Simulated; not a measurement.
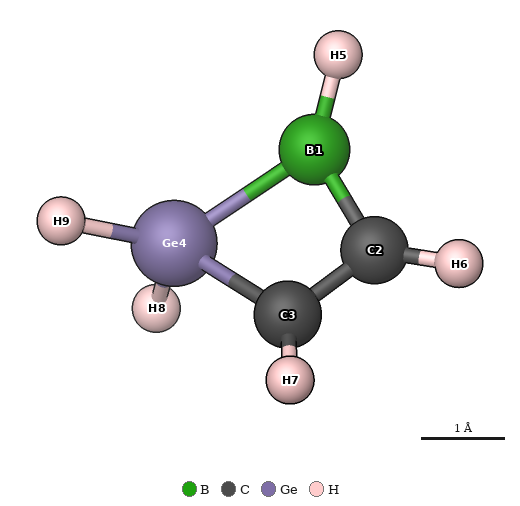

*The starting structure (ball-and-stick view, seen at a tilt; atoms are numbered from 1 in the order of the input). Sticks mark near contacts.*

# Run report: C₂H₅BGe, molecular dynamics (part 1 of 2)

C₂H₅BGe, SMILES [BH]1C=[CH][GeH2]1, computed with RKS revPBE/6-31G*.

The geometry comes from this level: PBE0-D4/def2-TZVP. Figures and captions count atoms from 1; the log counts them from 0 in places.

**Log**
```
Functional definition: revPBE
  name "revPBE"
  cite "Zhang & Yang, Phys. Rev. Lett. 80, 890 (1998) doi:10.1103/PhysRevLett.80.890"
  cite "Perdew, Burke & Ernzerhof, Phys. Rev. Lett. 77, 3865 (1996) doi:10.1103/PhysRevLett.77.3865"
  parameter kappa = 1.245
  parameter beta = 0.06672455060314922
  exchange = pbe_x(kappa = kappa, mu = beta*pi^2/3)
  correlation = pbe_c(beta = beta)
1050 factors; their error is unknown
mean field evaluation 1: about -59329.3774 eV, gradient 4.8e1 eV
mean field evaluation 2: about -59315.0004 eV, gradient 8.5e1 eV
mean field evaluation 4: about -59334.8994 eV, gradient 1.0e1 eV
mean field evaluation 8: about -59335.2002 eV, gradient 1.5e-1 eV
mean field evaluation 16: about -59335.1392 eV, gradient 3.5e-4 eV
mean field -59335.13921269 eV, -2180.5261472646 hartree, gradient 2.8e-5 eV, S^2 0.000000; 0 other end points of the search recorded, 0 dependent functions left out
the calculation of the forces begins
reference -59335.13925690 eV, -2180.5261488892 hartree; 27, 27 occupied and 63, 63 virtual orbitals, 1050 factors
md step     0: t =     0.00 fs  T =   500.0 K  F+E_penalty+E_count = -59335.13921269 eV  E_kin = 0.452410 eV  conserved = -59334.68680270 eV  (29 SCF iters)
these checks for a lower state are left out or cut short: starts, cluster_reference, orbital_swaps, neighbouring_geometries, increment
1050 factors; their error is unknown
mean field -59334.99996148 eV, -2180.5210298769 hartree, gradient 1.9e-5 eV, S^2 0.000000; 0 other end points of the search recorded, 0 dependent functions left out
[... from here on the field's lines of each further geometry are left out, up to the last ...]
md step     1: t =     2.00 fs  T =   397.0 K  F+E_penalty+E_count = -59334.99996148 eV  E_kin = 0.359215 eV  conserved = -59334.64075422 eV  (30 SCF iters)
md step     2: t =     4.00 fs  T =   388.9 K  F+E_penalty+E_count = -59335.02947130 eV  E_kin = 0.351905 eV  conserved = -59334.67763250 eV  (32 SCF iters)
md step     3: t =     6.00 fs  T =   282.4 K  F+E_penalty+E_count = -59334.91814126 eV  E_kin = 0.255518 eV  conserved = -59334.66279662 eV  (31 SCF iters)
md step     4: t =     8.00 fs  T =   157.4 K  F+E_penalty+E_count = -59334.79206435 eV  E_kin = 0.142432 eV  conserved = -59334.64994214 eV  (31 SCF iters)
md step     5: t =    10.00 fs  T =   168.6 K  F+E_penalty+E_count = -59334.82398988 eV  E_kin = 0.152597 eV  conserved = -59334.67188680 eV  (32 SCF iters)
md step     6: t =    12.00 fs  T =   151.8 K  F+E_penalty+E_count = -59334.78214149 eV  E_kin = 0.137377 eV  conserved = -59334.64551459 eV  (32 SCF iters)
md step     7: t =    14.00 fs  T =   258.4 K  F+E_penalty+E_count = -59334.90740959 eV  E_kin = 0.233821 eV  conserved = -59334.67477422 eV  (31 SCF iters)
md step     8: t =    16.00 fs  T =   321.8 K  F+E_penalty+E_count = -59334.95824706 eV  E_kin = 0.291175 eV  conserved = -59334.66897345 eV  (31 SCF iters)
md step     9: t =    18.00 fs  T =   301.6 K  F+E_penalty+E_count = -59334.92763567 eV  E_kin = 0.272885 eV  conserved = -59334.65750581 eV  (32 SCF iters)
md step    10: t =    20.00 fs  T =   340.7 K  F+E_penalty+E_count = -59334.97878381 eV  E_kin = 0.308264 eV  conserved = -59334.67424727 eV  (32 SCF iters)
md step    11: t =    22.00 fs  T =   251.9 K  F+E_penalty+E_count = -59334.88642251 eV  E_kin = 0.227908 eV  conserved = -59334.66321510 eV  (31 SCF iters)
md step    12: t =    24.00 fs  T =   172.5 K  F+E_penalty+E_count = -59334.81827304 eV  E_kin = 0.156125 eV  conserved = -59334.66762139 eV  (32 SCF iters)
md step    13: t =    26.00 fs  T =   153.9 K  F+E_penalty+E_count = -59334.79747169 eV  E_kin = 0.139218 eV  conserved = -59334.66440258 eV  (31 SCF iters)
md step    14: t =    28.00 fs  T =   145.5 K  F+E_penalty+E_count = -59334.78166890 eV  E_kin = 0.131639 eV  conserved = -59334.65687659 eV  (31 SCF iters)
md step    15: t =    30.00 fs  T =   266.4 K  F+E_penalty+E_count = -59334.90130161 eV  E_kin = 0.241019 eV  conserved = -59334.66820293 eV  (32 SCF iters)
md step    16: t =    32.00 fs  T =   328.5 K  F+E_penalty+E_count = -59334.96083295 eV  E_kin = 0.297223 eV  conserved = -59334.67318615 eV  (31 SCF iters)
md step    17: t =    34.00 fs  T =   336.6 K  F+E_penalty+E_count = -59334.95780725 eV  E_kin = 0.304541 eV  conserved = -59334.66478725 eV  (32 SCF iters)
md step    18: t =    36.00 fs  T =   369.5 K  F+E_penalty+E_count = -59334.99127333 eV  E_kin = 0.334297 eV  conserved = -59334.67065727 eV  (50 SCF iters)
md step    19: t =    38.00 fs  T =   323.8 K  F+E_penalty+E_count = -59334.94116022 eV  E_kin = 0.292998 eV  conserved = -59334.66404541 eV  (32 SCF iters)
the calculation of the forces begins
reference -59334.90976730 eV, -2180.5177153018 hartree; 27, 27 occupied and 63, 63 virtual orbitals, 1050 factors
1050 factors; their error is unknown
mean field evaluation 192: about -59334.9097 eV, gradient 1.1e-5 eV
mean field -59334.90972294 eV, -2180.5177136717 hartree, gradient 1.1e-5 eV, S^2 0.000000; 1 other end points of the search recorded, 0 dependent functions left out
the calculation of the forces begins
reference -59334.90976730 eV, -2180.5177153018 hartree; 27, 27 occupied and 63, 63 virtual orbitals, 1050 factors
md step    20: t =    40.00 fs  T =   291.6 K  F+E_penalty+E_count = -59334.90972294 eV  E_kin = 0.263865 eV  conserved = -59334.66378630 eV  (50 SCF iters)
```

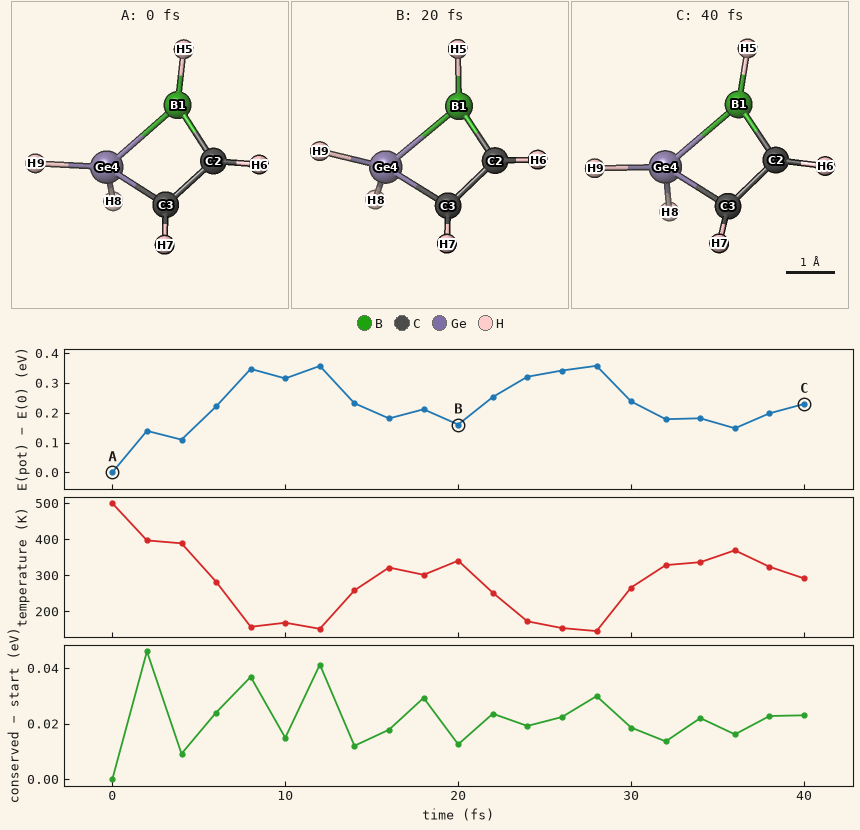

*Frames of the molecular dynamics (ball-and-stick, seen at a tilt) above the curves, on which the letters mark them.*

The trajectory kept here has 21 frames over 40 fs. The temperature starts at 500 K, ranges from 145 to 500 K and averages 271 K over the second half. The potential energy ends 0.229 eV above its first value. The conserved quantity stays within 0.046 eV. After an unweighted best fit of the last frame on the first, the root-mean-square displacement is 0.11 Å.

```
Total energy: -59334.90976730 eV, -2180.5177153018 hartree
Atom 0 at    -0.758431     0.874334    -0.575779 Å, force     1.103787     0.044700    -0.359246 eV/Å
Atom 1 at     0.818692     0.867166    -0.654219 Å, force    -0.120626    -0.781124    -0.602584 eV/Å
Atom 2 at     1.066342    -0.170945     0.242650 Å, force    -1.590531     0.836059    -0.199978 eV/Å
Atom 3 at    -0.792226    -0.977912     0.443347 Å, force     0.777422    -0.010370    -0.041979 eV/Å
Atom 4 at    -1.480997     1.804782    -0.781678 Å, force    -0.281858     0.131065     0.142278 eV/Å
Atom 5 at     1.616365     1.481773    -1.199629 Å, force    -0.976666    -0.412215     0.874480 eV/Å
Atom 6 at     1.903950    -0.301845     0.885256 Å, force     1.473043    -0.186722     0.424113 eV/Å
Atom 7 at    -0.687193    -2.391451    -0.267447 Å, force    -0.270051     0.384571     0.122958 eV/Å
Atom 8 at    -1.165469    -1.184904     1.971578 Å, force    -0.114520    -0.005964    -0.360042 eV/Å
Dipole moment:     0.199089     0.050391     0.020458 e Å
```

**Trajectory as extended XYZ (Å, eV, eV/Å), 21 frames, from step=0 to step=20**
```
9
Properties=species:S:1:pos:R:3:forces:R:3 step=0 time_fs=0.0 energy=-59335.13921 temperature=500.0
B    -0.7590    0.8582   -0.5448   -0.2715   0.0493  -0.0935
C     0.7578    0.7677   -0.6667   -0.0346   0.4983  -0.5940
C     1.0278   -0.1577    0.2928    0.2434  -0.5363   0.4647
Ge   -0.7708   -0.9618    0.4345   -0.3034  -0.0951   0.0698
H    -1.4782    1.8022   -0.6660   -0.1737   0.2340  -0.0202
H     1.4990    1.4134   -1.1336    0.2976   0.2533  -0.2089
H     1.9834   -0.2687    0.8062    0.3535  -0.0457   0.2411
H    -0.8430   -2.2607   -0.3849   -0.0022  -0.2767  -0.1635
H    -1.3284   -1.2392    1.8456   -0.1091  -0.0812   0.3044
9
Properties=species:S:1:pos:R:3:forces:R:3 step=1 time_fs=2.0 energy=-59334.99996 temperature=397.0
B    -0.7716    0.8558   -0.5369    0.5930  -0.1210  -0.3022
C     0.7691    0.7825   -0.6682   -2.1784  -1.3609   0.6001
C     1.0396   -0.1628    0.2820    0.8731  -0.2431   1.2691
Ge   -0.7722   -0.9647    0.4341   -0.0648   0.3322  -0.1011
H    -1.4498    1.8209   -0.6803   -0.3315   0.2969   0.0551
H     1.4591    1.3827   -1.1361    2.0063   1.8065  -1.2217
H     1.9899   -0.2327    0.8985   -0.6491  -0.0379  -0.6628
H    -0.8672   -2.2605   -0.3638   -0.0261  -0.4432  -0.2243
H    -1.3379   -1.1455    1.8375   -0.2225  -0.2296   0.5878
9
Properties=species:S:1:pos:R:3:forces:R:3 step=2 time_fs=4.0 energy=-59335.02947 temperature=388.9
B    -0.7821    0.8530   -0.5301    0.8998   0.1757  -0.5537
C     0.7735    0.7929   -0.6677   -0.7536  -0.3374  -0.4060
C     1.0542   -0.1687    0.2752    0.7121   0.1758   1.5196
Ge   -0.7737   -0.9674    0.4337   -0.0173   0.4009  -0.0015
H    -1.4342    1.8510   -0.6925   -0.2088  -0.0240   0.1691
H     1.4961    1.4212   -1.1854    0.3156   0.3799   0.0369
H     1.9716   -0.1983    0.9654   -0.7693  -0.1401  -1.0650
H    -0.8925   -2.2774   -0.3512   -0.0297  -0.3285  -0.1084
H    -1.3560   -1.0605    1.8519   -0.1489  -0.3024   0.4089
9
Properties=species:S:1:pos:R:3:forces:R:3 step=3 time_fs=6.0 energy=-59334.91814 temperature=282.4
B    -0.7894    0.8508   -0.5253    0.9972   0.5699  -0.7800
C     0.7754    0.8022   -0.6685    0.5236   0.3646  -1.1093
C     1.0712   -0.1739    0.2733   -0.3768   0.6745   0.8206
Ge   -0.7751   -0.9699    0.4333   -0.0919   0.2898   0.2611
H    -1.4265    1.8802   -0.6982   -0.0391  -0.4090   0.2772
H     1.5452    1.4742   -1.2333   -1.1078  -0.8440   1.1303
H     1.9239   -0.1692    0.9915    0.0553  -0.2457  -0.6478
H    -0.9189   -2.3068   -0.3428   -0.0049  -0.0323   0.0999
H    -1.3798   -0.9871    1.8819    0.0444  -0.3678  -0.0520
9
Properties=species:S:1:pos:R:3:forces:R:3 step=4 time_fs=8.0 energy=-59334.79206 temperature=157.4
B    -0.7931    0.8506   -0.5233    1.1740   0.6586  -0.8828
C     0.7791    0.8127   -0.6729    0.5872  -0.0308  -0.7665
C     1.0869   -0.1771    0.2741   -1.9112   1.0875  -0.5073
Ge   -0.7766   -0.9722    0.4330   -0.1555   0.2205   0.4825
H    -1.4203    1.8938   -0.6933   -0.0118  -0.5268   0.3152
H     1.5518    1.4949   -1.2378   -1.2176  -0.9419   1.2205
H     1.8782   -0.1495    0.9929    1.2861  -0.2633   0.3171
H    -0.9455   -2.3375   -0.3306    0.0341   0.2398   0.2653
H    -1.4019   -0.9278    1.9100    0.2146  -0.4436  -0.4441
9
Properties=species:S:1:pos:R:3:forces:R:3 step=5 time_fs=10.0 energy=-59334.82399 temperature=168.6
B    -0.7927    0.8527   -0.5244    1.4543   0.3442  -0.8315
C     0.7846    0.8231   -0.6798   -0.5076  -1.2722   0.3818
C     1.0965   -0.1767    0.2732   -2.0439   1.2976  -0.6691
Ge   -0.7782   -0.9744    0.4329   -0.1605   0.2823   0.5714
H    -1.4145    1.8871   -0.6764   -0.1496  -0.3052   0.2665
H     1.5119    1.4796   -1.1957   -0.0946   0.0462   0.3818
H     1.8817   -0.1398    1.0064    1.1386  -0.2465   0.1804
H    -0.9708   -2.3590   -0.3082    0.0692   0.3539   0.3151
H    -1.4158   -0.8854    1.9211    0.2941  -0.5003  -0.5962
9
Properties=species:S:1:pos:R:3:forces:R:3 step=6 time_fs=12.0 energy=-59334.78214 temperature=151.8
B    -0.7871    0.8561   -0.5285    1.6294  -0.1505  -0.6719
C     0.7885    0.8294   -0.6854   -2.1853  -2.8739   1.7619
C     1.0995   -0.1722    0.2701   -1.0170   1.2664   0.2025
Ge   -0.7799   -0.9765    0.4332   -0.0854   0.4696   0.5013
H    -1.4145    1.8688   -0.6492   -0.3388   0.0669   0.1696
H     1.4682    1.4660   -1.1389    1.7018   1.6868  -0.8796
H     1.9289   -0.1396    1.0268   -0.0644  -0.2298  -0.8441
H    -0.9935   -2.3669   -0.2738    0.0898   0.2703   0.2386
H    -1.4184   -0.8622    1.9094    0.2699  -0.5058  -0.4782
```

Cost: the run behind this (9 atoms in its input) took 26 s of wall time on 2 threads of AMD EPYC 7B13. Launch command: `dft run in.yaml --threads 2 --pin off --events-out ev --progress --plain --max-ram 4352MiB`. The host was shared, so the time is rough. The program was a development build.
